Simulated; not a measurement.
## Molecular dynamics of ZrBr4 (part 1 of 2)

The run: molecular dynamics of ZrBr4. Method and program: RKS PBE/def2-SVP.

The geometry comes from this level: PBE0-D4/def2-TZVP. Figures and captions count atoms from 1; the log counts them from 0 in places.

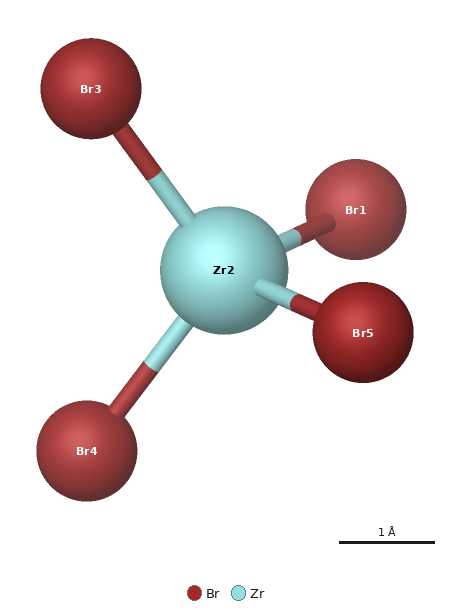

**Figure 1.** The input geometry (ball-and-stick view, seen at a tilt; atoms are numbered from 1 in the order of the input). Sticks mark near contacts.

## The input
```yaml
crystal:
  periodic: [false, false, false]
  atoms:
    - {symbol: Br, position_ang: [-1.209095, -0.424858, 2.096244]}
    - {symbol: Zr, position_ang: [0.010025, -0.014730, -0.008245]}
    - {symbol: Br, position_ang: [2.276746, -0.973325, 0.153965]}
    - {symbol: Br, position_ang: [-1.198191, -1.075104, -1.878942]}
    - {symbol: Br, position_ang: [0.170414, 2.414416, -0.404523]}
basis:
  gaussian: {orbitals: def2-SVP}
hamiltonian: {xc: {name: PBE}}
md: {timestep: 1 fs, n_steps: 30, ensemble: nvt_langevin, temperature: 300, initial_velocities: maxwell_boltzmann, friction: 0.01, seed: 361}
```

Command:
```bash
dft run in.yaml --threads 2 --pin off --events-out ev --progress --plain --max-ram 32768MiB --backend cpu
```

## Output
```
Functional definition: PBE
  name "PBE"
  cite "Perdew, Burke & Ernzerhof, Phys. Rev. Lett. 77, 3865 (1996) doi:10.1103/PhysRevLett.77.3865"
  parent pbe
  parameter kappa = 0.804
  parameter beta = 0.06672455060314922
  exchange = pbe_x(kappa = kappa, mu = beta*pi^2/3)
  correlation = pbe_c(beta = beta)
1658 factors; their error is unknown
mean field evaluation 1: about -281398.1247 eV, gradient 1.9e1 eV
mean field evaluation 2: about -281395.7967 eV, gradient 3.2e1 eV
mean field evaluation 4: about -281398.8991 eV, gradient 3.1e0 eV
mean field evaluation 8: about -281398.9172 eV, gradient 7.1e-3 eV
mean field evaluation 16: about -281398.7107 eV, gradient 3.7e-5 eV
mean field -281398.71068849 eV, -10341.2118789053 hartree, gradient 3.7e-5 eV, S^2 0.000000; 0 other end points of the search recorded, 0 dependent functions left out
the calculation of the forces begins
reference -281398.71076186 eV, -10341.2118816017 hartree; 76, 76 occupied and 83, 83 virtual orbitals, 1658 factors
md step     0: t =     0.00 fs  T =   240.0 K  F+E_penalty+E_count = -281398.71068849 eV  E_kin = 0.155112 eV  (24 SCF iters)
these checks for a lower state are left out or cut short: starts, cluster_reference, orbital_swaps, neighbouring_geometries, increment
1658 factors; their error is unknown
mean field -281398.70880429 eV, -10341.2118096622 hartree, gradient 7.1e-5 eV, S^2 0.000000; 0 other end points of the search recorded, 0 dependent functions left out
the calculation of the forces begins
reference -281398.70887766 eV, -10341.2118123585 hartree; 76, 76 occupied and 83, 83 virtual orbitals, 1658 factors
md step     1: t =     1.00 fs  T =   256.1 K  F+E_penalty+E_count = -281398.70880429 eV  E_kin = 0.165508 eV  (28 SCF iters)
[... from here on the SCF iterations and repeated set-up lines of each step are left out, up to the last step ...]
md step     2: t =     2.00 fs  T =   266.7 K  F+E_penalty+E_count = -281398.70638882 eV  E_kin = 0.172392 eV  (28 SCF iters)
md step     3: t =     3.00 fs  T =   289.9 K  F+E_penalty+E_count = -281398.70336715 eV  E_kin = 0.187365 eV  (27 SCF iters)
md step     4: t =     4.00 fs  T =   312.5 K  F+E_penalty+E_count = -281398.69980921 eV  E_kin = 0.201979 eV  (27 SCF iters)
md step     5: t =     5.00 fs  T =   306.1 K  F+E_penalty+E_count = -281398.69580142 eV  E_kin = 0.197824 eV  (27 SCF iters)
md step     6: t =     6.00 fs  T =   284.5 K  F+E_penalty+E_count = -281398.69149814 eV  E_kin = 0.183872 eV  (28 SCF iters)
md step     7: t =     7.00 fs  T =   252.0 K  F+E_penalty+E_count = -281398.68713917 eV  E_kin = 0.162837 eV  (28 SCF iters)
md step     8: t =     8.00 fs  T =   280.4 K  F+E_penalty+E_count = -281398.68269227 eV  E_kin = 0.181199 eV  (28 SCF iters)
md step     9: t =     9.00 fs  T =   239.4 K  F+E_penalty+E_count = -281398.67794584 eV  E_kin = 0.154746 eV  (28 SCF iters)
md step    10: t =    10.00 fs  T =   203.8 K  F+E_penalty+E_count = -281398.67318067 eV  E_kin = 0.131703 eV  (28 SCF iters)
md step    11: t =    11.00 fs  T =   189.6 K  F+E_penalty+E_count = -281398.66867008 eV  E_kin = 0.122533 eV  (28 SCF iters)
md step    12: t =    12.00 fs  T =   187.9 K  F+E_penalty+E_count = -281398.66415168 eV  E_kin = 0.121421 eV  (28 SCF iters)
md step    13: t =    13.00 fs  T =   169.6 K  F+E_penalty+E_count = -281398.65976058 eV  E_kin = 0.109599 eV  (28 SCF iters)
md step    14: t =    14.00 fs  T =   174.0 K  F+E_penalty+E_count = -281398.65573700 eV  E_kin = 0.112460 eV  (28 SCF iters)
md step    15: t =    15.00 fs  T =   163.4 K  F+E_penalty+E_count = -281398.65205681 eV  E_kin = 0.105602 eV  (28 SCF iters)
md step    16: t =    16.00 fs  T =   142.1 K  F+E_penalty+E_count = -281398.64890047 eV  E_kin = 0.091822 eV  (28 SCF iters)
md step    17: t =    17.00 fs  T =   140.9 K  F+E_penalty+E_count = -281398.64609226 eV  E_kin = 0.091042 eV  (27 SCF iters)
md step    18: t =    18.00 fs  T =   149.7 K  F+E_penalty+E_count = -281398.64340236 eV  E_kin = 0.096766 eV  (23 SCF iters)
md step    19: t =    19.00 fs  T =   147.1 K  F+E_penalty+E_count = -281398.64084152 eV  E_kin = 0.095049 eV  (23 SCF iters)
md step    20: t =    20.00 fs  T =   141.3 K  F+E_penalty+E_count = -281398.63875627 eV  E_kin = 0.091352 eV  (23 SCF iters)
md step    21: t =    21.00 fs  T =   138.7 K  F+E_penalty+E_count = -281398.63793828 eV  E_kin = 0.089627 eV  (23 SCF iters)
md step    22: t =    22.00 fs  T =   154.4 K  F+E_penalty+E_count = -281398.63777895 eV  E_kin = 0.099805 eV  (23 SCF iters)
md step    23: t =    23.00 fs  T =   158.8 K  F+E_penalty+E_count = -281398.63737480 eV  E_kin = 0.102624 eV  (23 SCF iters)
md step    24: t =    24.00 fs  T =   139.1 K  F+E_penalty+E_count = -281398.63724312 eV  E_kin = 0.089892 eV  (23 SCF iters)
md step    25: t =    25.00 fs  T =   147.7 K  F+E_penalty+E_count = -281398.63722167 eV  E_kin = 0.095469 eV  (23 SCF iters)
md step    26: t =    26.00 fs  T =   162.0 K  F+E_penalty+E_count = -281398.63704666 eV  E_kin = 0.104717 eV  (23 SCF iters)
md step    27: t =    27.00 fs  T =   165.0 K  F+E_penalty+E_count = -281398.63663456 eV  E_kin = 0.106664 eV  (23 SCF iters)
md step    28: t =    28.00 fs  T =   137.2 K  F+E_penalty+E_count = -281398.63583975 eV  E_kin = 0.088662 eV  (23 SCF iters)
md step    29: t =    29.00 fs  T =   133.1 K  F+E_penalty+E_count = -281398.63505393 eV  E_kin = 0.086046 eV  (23 SCF iters)
these checks for a lower state are left out or cut short: starts, cluster_reference, orbital_swaps, neighbouring_geometries, increment
1658 factors; their error is unknown
mean field evaluation 192: about -281398.8454 eV, gradient 2.3e-1 eV
mean field -281398.63394615 eV, -10341.2090586764 hartree, gradient 7.4e-5 eV, S^2 0.000000; 0 other end points of the search recorded, 0 dependent functions left out
the calculation of the forces begins
reference -281398.63401949 eV, -10341.2090613715 hartree; 76, 76 occupied and 83, 83 virtual orbitals, 1658 factors
1658 factors; their error is unknown
mean field -281398.63394615 eV, -10341.2090586764 hartree, gradient 7.4e-5 eV, S^2 0.000000; 1 other end points of the search recorded, 0 dependent functions left out
the calculation of the forces begins
reference -281398.63401949 eV, -10341.2090613715 hartree; 76, 76 occupied and 83, 83 virtual orbitals, 1658 factors
md step    30: t =    30.00 fs  T =   116.9 K  F+E_penalty+E_count = -281398.63394615 eV  E_kin = 0.075539 eV  (27 SCF iters)
```

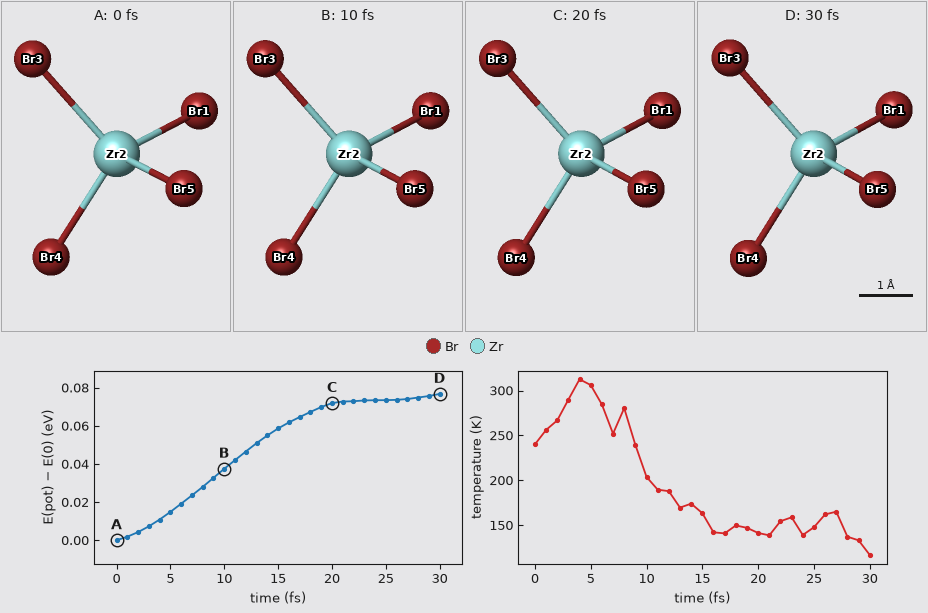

**Figure 2.** Frames of the molecular dynamics (ball-and-stick, seen at a tilt) above the curves, on which the letters mark them. The trajectory kept here has 31 frames over 30 fs. The temperature starts at 240 K, ranges from 117 to 313 K and averages 146 K over the second half. The potential energy ends 0.077 eV above its first value. After an unweighted best fit of the last frame on the first, the root-mean-square displacement is 0.04 Å.

```
Total energy: -281398.63401949 eV, -10341.2090613715 hartree
Atom 0 at    -1.148133    -0.385528     2.112790 Å, force    -0.219471    -0.007824     0.362418 eV/Å
Atom 1 at     0.021244     0.021761    -0.011391 Å, force    -0.169088    -1.433623    -0.037664 eV/Å
Atom 2 at     2.278086    -0.956951     0.168498 Å, force     0.303938    -0.091116    -0.007431 eV/Å
Atom 3 at    -1.233204    -1.072360    -1.857695 Å, force    -0.022797    -0.037406    -0.045147 eV/Å
Atom 4 at     0.159330     2.352519    -0.496347 Å, force     0.107418     1.569968    -0.272176 eV/Å
Dipole moment:     0.014441     0.105453     0.007736 e Å
```

## Trajectory as extended XYZ (Å, eV, eV/Å), 31 frames, from step=0 to step=30
```
5
Properties=species:S:1:pos:R:3:forces:R:3 step=0 time_fs=0.0 energy=-281398.71069 temperature=240.0
Br   -1.2091   -0.4249    2.0962   -0.1334  -0.0454   0.2302
Zr    0.0100   -0.0147   -0.0082   -0.0008   0.0002  -0.0010
Br    2.2767   -0.9733    0.1540    0.2484  -0.1047   0.0182
Br   -1.1982   -1.0751   -1.8789   -0.1321  -0.1154  -0.2038
Br    0.1704    2.4144   -0.4045    0.0179   0.2653  -0.0436
5
Properties=species:S:1:pos:R:3:forces:R:3 step=1 time_fs=1.0 energy=-281398.70880 temperature=256.1
Br   -1.2079   -0.4241    2.0958   -0.1341  -0.0421   0.2323
Zr    0.0108   -0.0124   -0.0087   -0.0074  -0.0792   0.0183
Br    2.2764   -0.9733    0.1546    0.2538  -0.1045   0.0172
Br   -1.1994   -1.0748   -1.8763   -0.1358  -0.1182  -0.2121
Br    0.1703    2.4107   -0.4071    0.0235   0.3441  -0.0558
5
Properties=species:S:1:pos:R:3:forces:R:3 step=2 time_fs=2.0 energy=-281398.70639 temperature=266.7
Br   -1.2064   -0.4228    2.0956   -0.1342  -0.0389   0.2331
Zr    0.0118   -0.0101   -0.0094   -0.0191  -0.1613   0.0386
Br    2.2761   -0.9730    0.1553    0.2622  -0.1057   0.0161
Br   -1.2007   -1.0745   -1.8739   -0.1384  -0.1203  -0.2188
Br    0.1702    2.4069   -0.4095    0.0295   0.4263  -0.0690
5
Properties=species:S:1:pos:R:3:forces:R:3 step=3 time_fs=3.0 energy=-281398.70337 temperature=289.9
Br   -1.2044   -0.4211    2.0956   -0.1339  -0.0357   0.2325
Zr    0.0127   -0.0078   -0.0102   -0.0321  -0.2424   0.0636
Br    2.2755   -0.9728    0.1560    0.2732  -0.1079   0.0150
Br   -1.2019   -1.0742   -1.8716   -0.1429  -0.1242  -0.2282
Br    0.1698    2.4031   -0.4120    0.0358   0.5102  -0.0829
5
Properties=species:S:1:pos:R:3:forces:R:3 step=4 time_fs=4.0 energy=-281398.69981 temperature=312.5
Br   -1.2024   -0.4191    2.0955   -0.1344  -0.0327   0.2329
Zr    0.0135   -0.0054   -0.0112   -0.0418  -0.3258   0.0890
Br    2.2749   -0.9725    0.1566    0.2823  -0.1091   0.0137
Br   -1.2032   -1.0738   -1.8692   -0.1482  -0.1285  -0.2383
Br    0.1691    2.3994   -0.4149    0.0421   0.5961  -0.0973
5
Properties=species:S:1:pos:R:3:forces:R:3 step=5 time_fs=5.0 energy=-281398.69580 temperature=306.1
Br   -1.2003   -0.4174    2.0955   -0.1355  -0.0296   0.2344
Zr    0.0142   -0.0030   -0.0121   -0.0499  -0.4116   0.1120
Br    2.2743   -0.9722    0.1572    0.2897  -0.1096   0.0124
Br   -1.2044   -1.0734   -1.8670   -0.1527  -0.1322  -0.2469
Br    0.1685    2.3957   -0.4182    0.0484   0.6831  -0.1118
5
Properties=species:S:1:pos:R:3:forces:R:3 step=6 time_fs=6.0 energy=-281398.69150 temperature=284.5
Br   -1.1983   -0.4161    2.0956   -0.1353  -0.0259   0.2340
Zr    0.0151   -0.0006   -0.0128   -0.0654  -0.4998   0.1307
Br    2.2737   -0.9719    0.1578    0.2994  -0.1109   0.0114
Br   -1.2057   -1.0731   -1.8651   -0.1534  -0.1329  -0.2499
Br    0.1678    2.3920   -0.4217    0.0546   0.7696  -0.1262
5
Properties=species:S:1:pos:R:3:forces:R:3 step=7 time_fs=7.0 energy=-281398.68714 temperature=252.0
Br   -1.1963   -0.4148    2.0960   -0.1346  -0.0223   0.2334
Zr    0.0162    0.0016   -0.0131   -0.0891  -0.5846   0.1417
Br    2.2731   -0.9717    0.1584    0.3130  -0.1139   0.0110
Br   -1.2069   -1.0731   -1.8634   -0.1499  -0.1300  -0.2464
Br    0.1670    2.3886   -0.4251    0.0607   0.8509  -0.1397
5
Properties=species:S:1:pos:R:3:forces:R:3 step=8 time_fs=8.0 energy=-281398.68269 temperature=280.4
Br   -1.1940   -0.4137    2.0965   -0.1349  -0.0194   0.2347
Zr    0.0175    0.0034   -0.0132   -0.1198  -0.6617   0.1453
Br    2.2723   -0.9715    0.1589    0.3321  -0.1193   0.0112
Br   -1.2082   -1.0732   -1.8619   -0.1440  -0.1255  -0.2389
Br    0.1663    2.3852   -0.4286    0.0665   0.9259  -0.1522
```

Cost: a run of the calculation behind this (5 atoms in its input) needed 1.8 min of wall time on 2 threads of AMD EPYC 7R13. The host was shared with other jobs. The program was a development build.
